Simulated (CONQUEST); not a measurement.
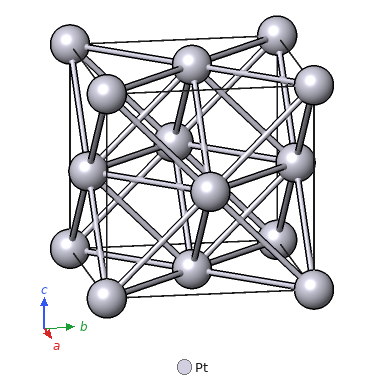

System: Pt, space group Fm-3m (No. 225). The picture shows the conventional cell.

The given structure:
```xyz
2
Lattice="2.7731 0.0000 0.0000 0.0000 2.7731 0.0000 0.0000 0.0000 3.9218" Properties=species:S:1:pos:R:3 pbc="T T T"
Pt    0.0000    0.0000    0.0000
Pt    1.3866    1.3866    1.9609
```

Method: DFT in numerical atomic orbitals with pseudopotentials, no spin polarisation; energies at scaled volumes of the given cell, shape and fractions fixed, counted from the fit's minimum, third-order Birch-Murnaghan fit (CONQUEST 1.3). Level: PBE.

- k mesh: 10×10×7
- occupations: Fermi–Dirac
- smearing width: 0.05 eV
- potentials: PseudoDojo NC PBE
- program settings: basis DZP, grid points 32,32,40

What does the calculation give for the energy and pressure against volume? The volume takes the values 14.18, 14.48, 14.78, 15.08, 15.38, 15.68, 15.98 Å³/atom.

A third-order Birch–Murnaghan fit gives V0 = 15.76 Å³/atom, B0 = 246 GPa and B′ = 6.2. The energy is 157 meV/atom at volume 14.18 Å³/atom and 3 meV/atom at 15.98 Å³/atom; the lowest computed point is at volume 15.68 Å³/atom (0 meV/atom). The pressure falls from 36.02 GPa at volume 14.18 Å³/atom to −3.60 GPa at 15.98 Å³/atom, and changes sign near 15.76 Å³/atom.

```
volume (Å³/atom)  energy (meV/atom)  pressure (GPa)
           14.18                157           36.02
           14.48                 97           27.14
           14.78                 54           19.14
           15.08                 25           12.37
           15.38                  7            6.46
           15.68                  0            1.20
           15.98                  3           -3.60
```

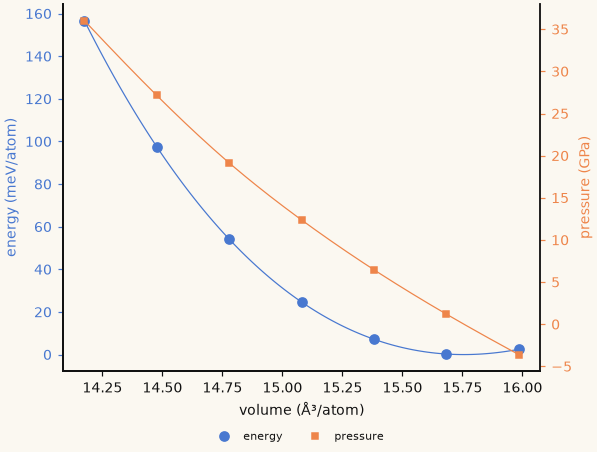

Caveats: spin-orbit coupling left out, heavy elements.

The PBE equation of state behind this took 7.6 min on one thread of Intel Xeon Platinum 8488C (Sapphire Rapids). The host was shared with other jobs.
